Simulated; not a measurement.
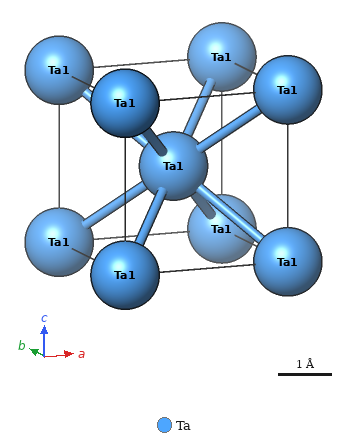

Fig. 1: The structure as given in the input (ball-and-stick view of the cell 2 times as large as that of the calculation, set on its symmetry axes, seen slightly off an axis; atoms are numbered from 1 in the order of the input).

Ta (charge −4): single-point calculation

- system: Ta (Im-3m, 1 atom in the cell, total charge −4)
- method: DFT, PBE, plane waves, PAW, no spin polarisation

The structure derives from a Materials Project entry. Some settings of this run were made unusual or wrong on purpose. Figures and captions count atoms from 1; the log counts them from 0 in places.

## Input file
```yaml
crystal:
  lattice:
    - [-1.6653759922, 1.6653759922, 1.6653759922]
    - [1.6653759922, -1.6653759922, 1.6653759922]
    - [1.6653759922, 1.6653759922, -1.6653759922]
  atoms:
    - { symbol: Ta, position: [0.0, 0.0, 0.0] }
basis:
  ecutwfc: 420
kpoints:
  mp_grid: { grid: [18, 18, 18] }
hamiltonian:
  xc: pbe
scf:
  occupations: { method: gaussian, width: 0.1 }
  max_iter: 80
output:
  forces: true
  eigenvalues: true
  stress: true
total_charge: -4
```

Launched with:
```bash
dft run input.yaml --threads 1 --pin off --max-ram 2560MiB --backend cpu --events-out ev --progress --plain --runs-dir out
```

## Output
```
Engine: dft, x86_64-unknown-linux-gnu
Pseudopotentials: kind: paw
Pseudopotential: Ta, paw, valence charge 13, recommended cutoff 420 eV (normal), Ta.paw
Functional definition: PBE
  parameter kappa = 0.804
  parameter beta = 0.06672455060314922
  exchange = pbe_x(kappa = kappa, mu = beta*pi^2/3)
  correlation = pbe_c(beta = beta)
Crystal: 1 atoms, lattice volume = 18.476 Å³
Basis set: ecut = 420 eV, 369 PW (Γ), exchange–correlation on 40×40×40 points (8 copies of the dense FFT grid, shifted against one another)
Bands: 13, of which v1, the nominal top of the filled ones, is band 9 counted from 1 (8 counted from 0)
Symmetry: 48 space group operations
Space group: Im-3m (ITA 229), of the structure as read, at distance tolerance 2.6e-5 Å
k-points: 195 of 5832
Non-local potential: Ta, projectors of the file, l = 0: 3, l = 1: 2, l = 2: 2, l = 3: 1
PAW form: soft (Blöchl's): semilocal exchange-correlation on the pseudo side does not see the compensation charge
PAW one-centre angular grid: Ta, 590 points (default); XC on 64 Gauss nodes
Initial density: superposition of atomic densities (neutral atoms scaled as one to the charged cell's electrons: chi_scale 0, normalization atom), corrected by the library's trained network
Initial wavefunctions: pseudopotential atomic-orbital guess
Functional: x = pbe(κ = 0.804, μ = 0.2195149727645171), c = pbe(β = 0.06672455060314922)
SCF iter   1: F=—  HF=-9869.401934 eV  |F-HF|=—  |Δ(HF+E_count)|=         —  Δρ=4.62e-1  dr2=4.30e1  ethr=1.77e-3  ⟨swp⟩=4.9  Hψ=13406  notcnv=0
preconditioner: auto → Kerker (q_TF=auto, 2.691 Å⁻¹)  [metal: Δε(μ)=0.019 eV  Ē_g=22.328 eV  σ=0.100 eV  W_gap=0.11  n_scr=12 (ndim 8)  ℏωp=33.5 eV  f_vac=0.000  D(μ)=0.88/eV (n_scr^D=12)]
SCF iter   2: F=—  HF=-9854.754748 eV  |F-HF|=—  |Δ(HF+E_count)|=    1.46e1  Δρ=2.37e-1  dr2=1.14e1  ethr=1.77e-3  ⟨swp⟩=4.3  Hψ=8240  notcnv=0  defer=67
SCF iter   3: F=—  HF=-9849.802681 eV  |F-HF|=—  |Δ(HF+E_count)|=    4.95e0  Δρ=9.53e-3  dr2=6.52e-3  ethr=1.77e-3  ⟨swp⟩=4.5  Hψ=8209  notcnv=0  defer=65
SCF iter   4: F=—  HF=-9849.786989 eV  |F-HF|=—  |Δ(HF+E_count)|=   1.57e-2  Δρ=4.40e-3  dr2=3.69e-3  ethr=3.83e-5  ⟨swp⟩=2.5  Hψ=6559  notcnv=0  defer=32
SCF iter   5: F=—  HF=-9849.785364 eV  |F-HF|=—  |Δ(HF+E_count)|=   1.62e-3  Δρ=6.03e-4  dr2=4.53e-5  ethr=2.17e-5  ⟨swp⟩=2.4  Hψ=3973  notcnv=0  defer=32
SCF iter   6: F=—  HF=-9849.785359 eV  |F-HF|=—  |Δ(HF+E_count)|=   4.82e-6  Δρ=7.17e-5  dr2=2.85e-7  ethr=2.67e-7  ⟨swp⟩=2.1  Hψ=4225  notcnv=0  defer=32
SCF iter   7: F=-9849.785359 eV  HF=-9849.785359 eV  |F-HF|=6.30e-9  |Δ(HF+E_count)|=   1.09e-7  Δρ=8.95e-6  dr2=8.50e-9  ethr=5.88e-10  ⟨swp⟩=6.6  Hψ=13449  notcnv=0
SCF 1 converged in 7 iterations: F = -9849.785359 eV  dr2 = 8.50e-9
  greatest PAW one-centre occupation: 1.000 electrons in one spin orbital (limit 2), on the Ta atom at site 0 (counted from 0), in its partial waves of l = 0
SCF converged after 7 iterations
Free energy (F): -9849.785359 eV
Harris-Foulkes:  -9849.785359 eV  (|F-HF|=6.30e-9)
Internal energy: -9849.777004 eV  (E = F + TS)
E sigma→0 (E₀):  -9849.781182 eV
Entropy (-TS):   -0.008355 eV (-8.355 meV/atom)
Fermi energy:    22.660430 eV
--- Per-component energies (eV) ---
  E_band       = -20.867275
  E_kinetic    = 475.457706
  E_local      = -566.886019  (includes V_loc(G=0)·N_el)
  E_nonlocal   = 32.284966
  E_hartree    = 218.230697
  E_xc         = -269.594471
  E_vxc        = -270.374546  (∫ρ·V_xc dr)
  E_paw        = -8409.807433  (= ΣΔE_a)
  E_vpaw       = -127.813277  (= ΣTr[D̂ρ^β])
  E_aug_tail   = 0.000165  (compensation charges beyond the density's cutoff)
  E_ewald      = -1329.462614
  E_smearing   = -0.008355  (= −TS)
  E_closure    = -0.000000  (closes the sum)
  E_deformation_potential = -106.668695  (in the stress; not in F)
  Σ components = -9849.785359   (vs F -9849.785359, Δ=0.00e0)
--- Forces (eV/Å), atoms counted from 1 ---
  atom   1  Ta     0.00000000     0.00000000    -0.00000000
  max |Σ_I F_I| component: 8.22e-32 eV/Å
--- Stress (GPa, compression-positive) ---
     -139.707374      -0.000000       0.000000
        0.000000    -139.707374       0.000000
        0.000000       0.000000    -139.707374
  P = ⅓ Tr σ = -139.7074 GPa (-1397.074 kbar)
--- Band table (eV; the first three rows and the last of 195) ---
  k-point 0: bands = ["-46.6602", "-13.1068", "-13.1068", "-13.1068", "8.1953", "18.4655", "18.4655", "18.4655", "21.6307", "21.6307", "30.1746", "30.1746", "30.1746"]
  k-point 1: bands = ["-46.6563", "-13.1540", "-13.1205", "-13.1073", "8.3368", "18.3498", "18.4144", "18.6082", "21.4261", "21.6230", "30.3315", "30.4394", "30.6592"]
  k-point 2: bands = ["-46.6448", "-13.2880", "-13.1598", "-13.1086", "8.7468", "18.0368", "18.2032", "19.0322", "21.0517", "21.6142", "30.7474", "31.1987", "31.8845"]
  k-point 194: bands = ["-46.4311", "-14.0558", "-14.0558", "-14.0558", "12.8173", "12.8173", "24.6428", "24.6428", "24.6428", "25.2718", "25.2718", "25.2718", "31.8643"]
```

## Outcome

| quantity | value |
| --- | --- |
| outcome | converged |
| space group (tolerance 0.01 Å) | Im-3m (229) |
| electrons treated | 17 |
| free energy | −9849.7854 eV |
| Fermi energy | 22.660 eV |
| gap on the k-point mesh | none (metallic) |
| pressure | −139.71 GPa |
| largest force (length of the vector) | under 0.001 eV/Å |
| hardware | 1 thread of Intel Xeon @ 2.50GHz (Skylake/Cascade Lake), 32 GiB of memory available, shared host |
| wall time | 3 s |
| peak memory | 0.38 GiB |

## Diagnosis

This input holds a deliberate fault: a charge that the system can't hold (`total_charge`). The cell cannot bind or give up so many electrons; the background charge dominates. The program still converged, but the numbers can't be taken as results for the intended system.
